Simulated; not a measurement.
# AlN (F-43m): V_N, q = +2, part 2 of 2

Wanted: the geometry of V_N at charge +2 in AlN (F-43m), and the states that it brings. We take a cell of 54 host atoms with 1 N taken out.

Plane-wave PAW DFT, r2SCAN; relaxation and single points of a defect supercell at fixed charge in a uniform background.

So far: Set-up; Relaxation, r2SCAN.

## Step 2: Relaxation, r2SCAN (continued)

Level of this step: plane-wave PAW DFT, r2SCAN; relaxation of all atoms of a defect supercell at fixed charge in a uniform background; PAW set soft_1.

The steps of the relaxation:

| step | energy less that of the first step (eV) | largest force component (eV/Å) |
| --- | --- | --- |
| 1 | 0.0000 | 2.3188 |
| 2 | -1.0693 | 1.3324 |
| 3 | -1.5156 | 0.1311 |
| 4 | -1.5333 | 0.3065 |
| 5 | -0.5802 | 2.7922 |
| 6 | -1.9588 | 0.4998 |
| 7 | -1.9103 | 0.6390 |
| 8 | -2.0407 | 0.0952 |
| 9 | -2.0327 | 0.1792 |
| 10 | -2.0428 | 0.0556 |
| 11 | -2.0429 | 0.0251 |
| 12 | -2.0434 | 0.0030 |

Relaxation steps 5, 7, 9 were tried and not accepted.

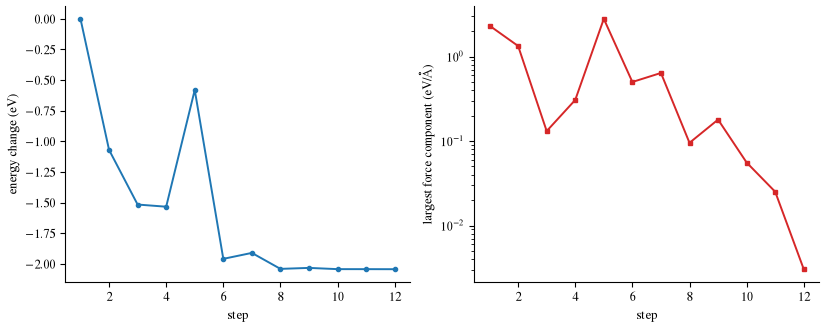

Energy and largest force along the relaxation.

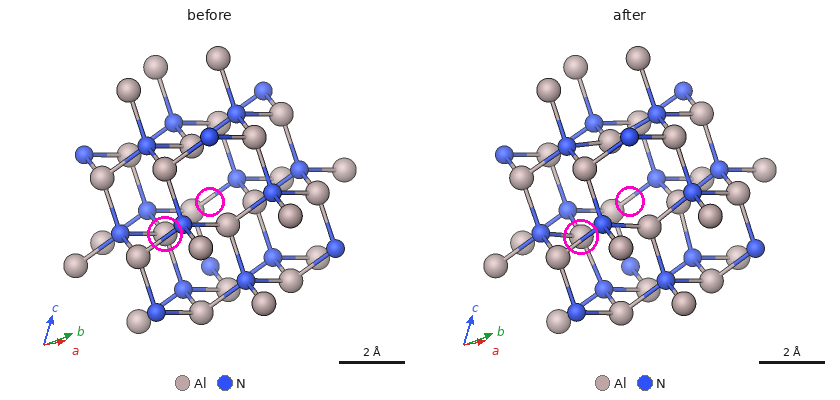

Before and after: the atoms that start within 5 Å of the centre. Al27, which moves most, is ringed if it is among them. A ring with no atom in it marks the empty centre.

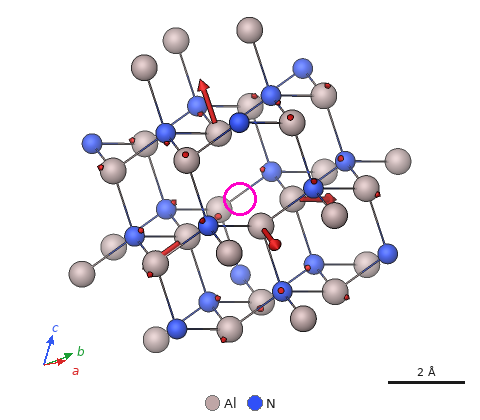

Displacements in the relaxation from the typed sites near the centre, exaggerated, the mean shift taken out; the longest in the cell stands for 0.16 Å. A ring marks the centre wherever it is empty.

The atoms that moved most (Å, from the sites as typed, ahead of the random displacement, the mean shift of all atoms taken out):

| atom | dx | dy | dz | length |
| --- | --- | --- | --- | --- |
| Al27 | -0.093 | -0.093 | -0.092 | 0.160 |
| Al28 | 0.089 | 0.089 | -0.091 | 0.155 |
| Al32 | 0.089 | -0.091 | 0.089 | 0.155 |
| Al44 | -0.091 | 0.089 | 0.089 | 0.155 |
| Al30 | -0.001 | -0.021 | -0.002 | 0.021 |
| Al42 | -0.021 | -0.001 | -0.002 | 0.021 |
| Al15 | -0.002 | -0.020 | -0.001 | 0.021 |
| Al11 | -0.002 | -0.001 | -0.020 | 0.021 |

The largest force component ends at 0.0030 eV/Å, within the tolerance of 0.02 eV/Å. The energy fell by 2.04 eV, counted from the randomly displaced start.

The atoms nearest to the centre after the run:

| atom | distance (Å) |
| --- | --- |
| Al28 | 1.983 |
| Al44 | 1.991 |
| Al32 | 1.992 |
| Al27 | 2.001 |
| N29 | 2.982 |
| N24 | 2.982 |
| N12 | 2.983 |
| N22 | 2.986 |
| N10 | 2.987 |
| N33 | 2.987 |
| N45 | 2.987 |
| N39 | 2.987 |
| N16 | 2.988 |
| N26 | 2.992 |
| N43 | 2.993 |
| N31 | 2.993 |

## Step 3: Levels and charges at this geometry

The relaxed structure is kept and the sampling changed to a 2×2×2 shifted mesh. This run also reports how far each state near the gap is spread, and the spin density at the nuclei.

The sampling is now a 2×2×2 shifted mesh.

File qp2_M1.point/input.yaml:

```yaml
crystal:
  checkpoint: "../qp2_M1.relax.run"
  host: checkpoint
total_charge: 2
basis:
  ecutwfc: 500
  xc_grid: 2
hamiltonian:
  xc: r2scan
  pseudopotentials: { kind: paw, paw: { folder: soft_1 } }
kpoints:
  mp_grid: { grid: [2, 2, 2], shift: [0.5, 0.5, 0.5] }
magnetization:
  spin_polarized: true
  initial_magnetization: 1
  spin_locking: { lock_magnetization: hard }
scf:
  occupations: { method: fermi_dirac, width: 0.01 }
  max_iter: 100
output:
  forces: true
  eigenvalues: true
  charged_corrections:
    epsilon: 4.64
    static_epsilon: 8.51
    defect_position: [0.416667, 0.416667, 0.416667]
  eigenstates: { localisation: true }
  populations: true
  efg: {}
checkpoint:
  read: "../qp2_M1.relax.run"
  write: "../qp2_M1.point.run"
  compress: false
  write_wavefunctions: false
  write_every: 100000
```

On the command line:

```bash
$ dft run input.yaml --threads 4 --pin off --max-ram 7536MiB --backend cpu --events-out ev --progress --plain --runs-dir out
```

Numbers of over 12 decimals in the logs are rounded to 6 here.

Output:

```text
[...]
crystal.checkpoint: the structure is that of <dir>, a `relax` run, at its step 12: its result, under r2scan at a charge of 2 e; 53 atoms read, 0 with a starting moment; crystal.structure_sha256 for this input is
[...]
Crystal: 53 atoms, lattice volume = 513.928 Å³
Basis set: ecut = 500 eV, 13107 PW (Γ), exchange–correlation on 144×144×144 points (8 copies of the dense FFT grid, shifted against one another)
Bands: 158, of which v1, the nominal top of the filled ones, is band 105 counted from 1 (104 counted from 0)
Symmetry: 1 space group operations
[...]
k-points: 4 of 8 (time reversal used)
[...]
Stability of the state it starts from, as read at its close in the collinear treatment: not read, because the mixer in use, unlike msr1, does not test its closes by its own steps (another_mixer); its run was given moments
Starting moments: Σ|m| = 1 μB on 53 of 53 sites; this step starts from the density that it was given
[...]
SCF iter  10: F=-24693.382372 eV  HF=-24693.382372 eV  |F-HF|=4.07e-9  |Δ(HF+E_count)|=   8.89e-9  Δρ=8.96e-7 (↑8.96e-7 ↓8.64e-7)  dr2=1.07e-8  dr2_τ=1.10e-10  dr2_m=1.64e-10  M=1.000 μB ∫|m|=1.091 μB  ethr=1.71e-11  ⟨swp⟩=2.5  Hψ=2136  notcnv=0
SCF 1 converged in 10 iterations: F = -24693.382372 eV  dr2 = 1.07e-8
[...]
this state was not tested for a lower state beside it, because the mixer in use, unlike msr1, does not test its closes by its own steps (another_mixer; see scf.mixing.algorithm and scf.lower_state_search)
SCF converged after 10 iterations
Magnetization: 1.0000 μB (105.0000 up, 104.0000 down)
Absolute magnetization: 1.0946 μB (∫|ρ↑−ρ↓|, with the PAW one-centre terms)
[...]
Per-site moments (μB) at R_I (Å): [(-1.2771215837108117e-5, 0.755601), (0.00069254, 0.755158), (0.00142003, 0.755201), [... 50 left out ...]
Free energy (F): -24693.382372 eV
[...]
Internal energy: -24693.382372 eV  (E = F + TS)
E sigma→0 (E₀):  -24693.382372 eV
Fermi energy:    8.375834 (↑ 9.795269, ↓ 8.244329) eV
[...]
--- Forces (eV/Å), atoms counted from 1 ---
  atom   1  Al     0.04416932     0.04404919     0.04466794
  atom   2  N     -0.05715067    -0.05758475    -0.05937477
  [... 7 atoms left out ...]
  atom  10  N      0.01445195    -0.05810875    -0.05891262
  [... 1 atom left out ...]
  atom  12  N     -0.05075597    -0.01594940    -0.02642073
  [... 9 atoms left out ...]
  atom  22  N     -0.05858267     0.01480130    -0.05973274
  [... 1 atom left out ...]
  atom  24  N     -0.01773727    -0.05025834    -0.02947806
  [... 2 atoms left out ...]
  atom  27  Al     0.05758734     0.05918997     0.05782598
  atom  28  Al    -0.00041793    -0.00223417     0.07823684
  atom  29  N     -0.06813458    -0.06721437    -0.04934185
  [... 2 atoms left out ...]
  atom  32  Al     0.00008490     0.07664095    -0.00323663
  atom  33  N     -0.06539721    -0.04809317    -0.06612552
  [... 10 atoms left out ...]
  atom  44  Al     0.07470581    -0.00101756    -0.00230435
  [... 9 atoms left out ...]
  max |Σ_I F_I| component: 1.47e-2 eV/Å
--- PAW observables at the nuclei: V_zz in 10²¹ V/m², potentials from the cell's mean, atoms counted from 1 ---
  [... 18 lines on atoms farther from the defect left out ...]
  atom  10  N  V_zz =    +1.434117   η = 0.2933   by run symmetry: allowed
            electrostatic potential = -517.732128 V   contact ρ = 1410.962127 e/Å³   contact ρ_s (e/Å³): all electrons +0.064594, valence +0.095075
  [... 2 lines on atoms farther from the defect left out ...]
  atom  12  N  V_zz =    +1.391852   η = 0.3063   by run symmetry: allowed
[...]
atom  22  N  V_zz =    +1.435001   η = 0.2921   by run symmetry: allowed
[...]
atom  24  N  V_zz =    +1.391567   η = 0.3051   by run symmetry: allowed
[...]
atom  27  Al V_zz =    +8.200217   η = 0.0003   by run symmetry: allowed
[...]
atom  28  Al V_zz =    +8.080984   η = 0.0217   by run symmetry: allowed
[...]
atom  29  N  V_zz =    +1.429876   η = 0.3126   by run symmetry: allowed
[...]
atom  32  Al V_zz =    +8.078403   η = 0.0214   by run symmetry: allowed
[...]
atom  33  N  V_zz =    +1.431036   η = 0.3106   by run symmetry: allowed
[...]
atom  44  Al V_zz =    +8.076926   η = 0.0211   by run symmetry: allowed
[...]
--- Charged-cell corrections in eV (Makov–Payne, q = +2.000 e, ε = 4.640 of the electrons, 8.510 with the ions) ---
[...]
E_corr1          = +2.238048  (monopole, q²α_M/2εL)
  F Makov-Payne    = n/a  (the rows are of the electrons' constant alone; dft place-levels tells what screens the charge)
[...]
--- Band table (eV; the first three rows and the last of 8) ---
[...]
[... further k-points left out ...]
--- Löwdin populations: 53 sites ---
  site symbol       q [e]    m [muB]
     0     Al      1.8318    -0.0000
     1      N      6.0604     0.0009
  [... 7 atoms left out ...]
     9      N      6.0546     0.0285
  [... 1 atom left out ...]
    11      N      6.0542     0.0290
  [... 9 atoms left out ...]
    21      N      6.0545     0.0285
  [... 1 atom left out ...]
    23      N      6.0542     0.0290
  [... 2 atoms left out ...]
    26     Al      1.9084     0.1474
    27     Al      1.9116     0.1508
    28      N      6.0542     0.0287
  [... 2 atoms left out ...]
    31     Al      1.9117     0.1510
    32      N      6.0542     0.0287
  [... 10 atoms left out ...]
    43     Al      1.9117     0.1510
  [... 9 atoms left out ...]
  spilling = 0.008113 (of n_electrons = 209.000000)
```

Wall time 87 s (4 threads of Arm Neoverse V2, shared host); peak memory 2.7 GiB; 5.5 min of CPU time.

Reading the cycles: dr2 is the Hartree energy of the density residual (eV), the measure of convergence; HF is the Harris–Foulkes estimate of the energy, which meets the free energy F at convergence.

Under r2SCAN at a 2×2×2 shifted mesh the largest force component on this structure is 0.08 eV/Å.

States next to the filling edge at the first k-point, on the run's own zero (eigenstates.tsv). The participation number counts the atoms that a state is spread over, of 53; bands count from 0.

| spin | band | energy (eV) | occupation | participation | largest share on | share |
| --- | --- | --- | --- | --- | --- | --- |
| down | 98 | 7.180 | 1.00 | 26.8 | N51 | 0.08 |
| down | 99 | 7.185 | 1.00 | 29.5 | N14 | 0.05 |
| down | 100 | 7.269 | 1.00 | 28.4 | N35 | 0.05 |
| down | 101 | 7.269 | 1.00 | 28.4 | N51 | 0.05 |
| down | 102 | 7.524 | 1.00 | 23.8 | N47 | 0.07 |
| down | 103 | 7.525 | 1.00 | 23.8 | N51 | 0.06 |
| down | 104 | 8.957 | 0.00 | 10.2 | Al28 | 0.15 |
| down | 105 | 12.456 | 0.00 | 21.3 | Al27 | 0.14 |
| down | 106 | 12.863 | 0.00 | 46.2 | Al28 | 0.04 |
| down | 107 | 12.864 | 0.00 | 46.2 | Al32 | 0.04 |
| down | 108 | 13.027 | 0.00 | 15.3 | Al28 | 0.17 |
| up | 99 | 7.170 | 1.00 | 28.5 | N14 | 0.06 |
| up | 100 | 7.260 | 1.00 | 27.6 | N49 | 0.05 |
| up | 101 | 7.260 | 1.00 | 27.6 | N51 | 0.06 |
| up | 102 | 7.426 | 1.00 | 16.4 | Al28 | 0.11 |
| up | 103 | 7.518 | 1.00 | 23.5 | N47 | 0.07 |
| up | 104 | 7.518 | 1.00 | 23.5 | N51 | 0.07 |
| up | 105 | 12.098 | 0.00 | 13.3 | Al27 | 0.20 |
| up | 106 | 12.555 | 0.00 | 10.8 | Al28 | 0.22 |
| up | 107 | 12.556 | 0.00 | 10.8 | Al32 | 0.19 |
| up | 108 | 12.879 | 0.00 | 46.9 | Al28 | 0.04 |
| up | 109 | 12.879 | 0.00 | 47.0 | Al3 | 0.04 |

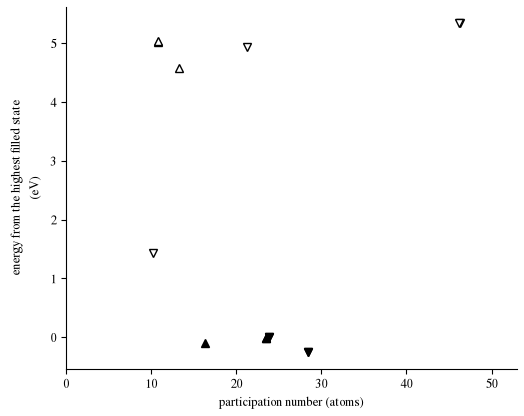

States next to the filling edge at the first k-point: energy against spread. Filled marks are occupied, open marks empty; triangles up and down are the spins.

Under r2SCAN at the first k-point of a 2×2×2 shifted mesh, the highest filled state is spin down, spread over 24 of 53 atoms, and the lowest empty one, 1.43 eV above it, is spin down, spread over 10 of 53 atoms.

Valence electrons by atom (Löwdin), nearest atoms first, with the excess over far atoms of the same element, which can also hold differences between inequivalent host sites (the log counts sites from 0):

| atom | distance from the centre (Å) | electrons | excess |
| --- | --- | --- | --- |
| Al28 | 1.98 | 1.912 | 0.079 |
| Al44 | 1.99 | 1.912 | 0.079 |
| Al32 | 1.99 | 1.912 | 0.079 |
| Al27 | 2.00 | 1.908 | 0.076 |
| N29 | 2.98 | 6.054 | -0.013 |
| N24 | 2.98 | 6.054 | -0.013 |
| N12 | 2.98 | 6.054 | -0.013 |
| N22 | 2.99 | 6.055 | -0.013 |

The atoms' spheres hold 0.30 of the 1 μB, none over 0.03 μB.

Contact couplings A = (2/3) μ0 ge μB gN μN ρs / (2S h), for each element's most abundant magnetic isotope:

| atom | isotope | distance from the centre (Å) | contact spin density (e/Å³) | A (MHz) |
| --- | --- | --- | --- | --- |
| Al44 | 27Al | 1.99 | 0.129 | 22.2 |
| Al32 | 27Al | 1.99 | 0.128 | 22.2 |
| Al28 | 27Al | 1.98 | 0.128 | 22.1 |
| Al27 | 27Al | 2.00 | 0.125 | 21.6 |
| Al21 | 27Al | 4.62 | 0.0553 | 9.5 |
| Al9 | 27Al | 4.62 | 0.0552 | 9.5 |
| Al25 | 27Al | 4.61 | 0.0551 | 9.5 |
| Al3 | 27Al | 4.62 | 0.0508 | 8.8 |
| Al19 | 27Al | 4.61 | 0.0507 | 8.8 |
| Al7 | 27Al | 4.61 | 0.0507 | 8.8 |

From the caveats of place-levels on the r2SCAN run of this state at a 2×2×2 shifted mesh, each cut to its opening words:

- charge +2 (1 μB): it parts from the run at its places by a charge that spreads by about 1.4 Å along one vector (1.3 Å or more is wide), by its potential at epsilon 4.64, taken [...]
- charge +2 (1 μB): its alignment with the host at atomic sites is doubtful: the mean over the far sites moves by -0.3375 eV from their farther parts to their nearer, more than [...]
- charge +2 (1 μB): flagged: stability check not made

## Step 4: Outcome

```yaml
charge: +2
total_moment: 1.00 μB, locked in the input
energy_gained_in_the_first_finished_relaxation_of_this_state_as_set_up: 2.04 eV, from the randomly displaced start
largest_displacement_from_the_ideal_sites: 0.16 Å
atoms_nearest_to_the_centre: Al 1.98, Al 1.99, Al 1.99, Al 2.00, N 2.98, N 2.98, N 2.98, N 2.99, N 2.99, N 2.99, N 2.99, N 2.99, N 2.99, N 2.99 Å
highest_filled_state_at_the_first_k_point: spin down, spread over 24 of 53 atoms
lowest_empty_state_at_the_first_k_point: 1.43 eV above it, spin down, spread over 10 of 53 atoms
```

In words: At charge +2 the cell relaxes by 2.04 eV from its start (a figure that depends in part on that start) in its first finished relaxation; after the last one (r2SCAN) atoms stand up to 0.16 Å from the ideal sites; at the first k-point the highest filled state is spread over 24 of 53 atoms and the lowest empty one lies 1.43 eV above it. place-levels (r2SCAN) holds charge +2 at 1 μB, and puts (+3/+2) at -0.69 eV and (+2/+1) at -0.06 eV above the valence top, with a gap of 3.99 eV. The energy fell by 2.043 eV from the randomly displaced start; against the sites as typed, Al27 ends farthest off, by 0.16 Å, once the mean shift is taken out. Against a neutral run at the same places, place-levels reads the difference in charge as wide (1.41 Å where it is widest against the cell, wide from 1.27 Å); the carrier so read can be that of either run. Limits: the images are only 9.0 Å apart; r2SCAN makes the gap too small and tends to spread out bound carriers.

[Logs are printed without paths, hosts, clocks, repeated set-up lines and the standing remarks that a program may print on its own settings, such as how far it seeks lower states.]

[Hosts, paths, dates, database ids (printed as entryN), source tags and the programs' standing remarks are cut or masked in the printed files.]

[A defect's name tells the site on which it was built; relaxed atoms can leave that site.]

[For some hosts the program warned that the k-mesh of the response run may be too coarse for force constants and the static dielectric constant; such warnings are not shown here.]
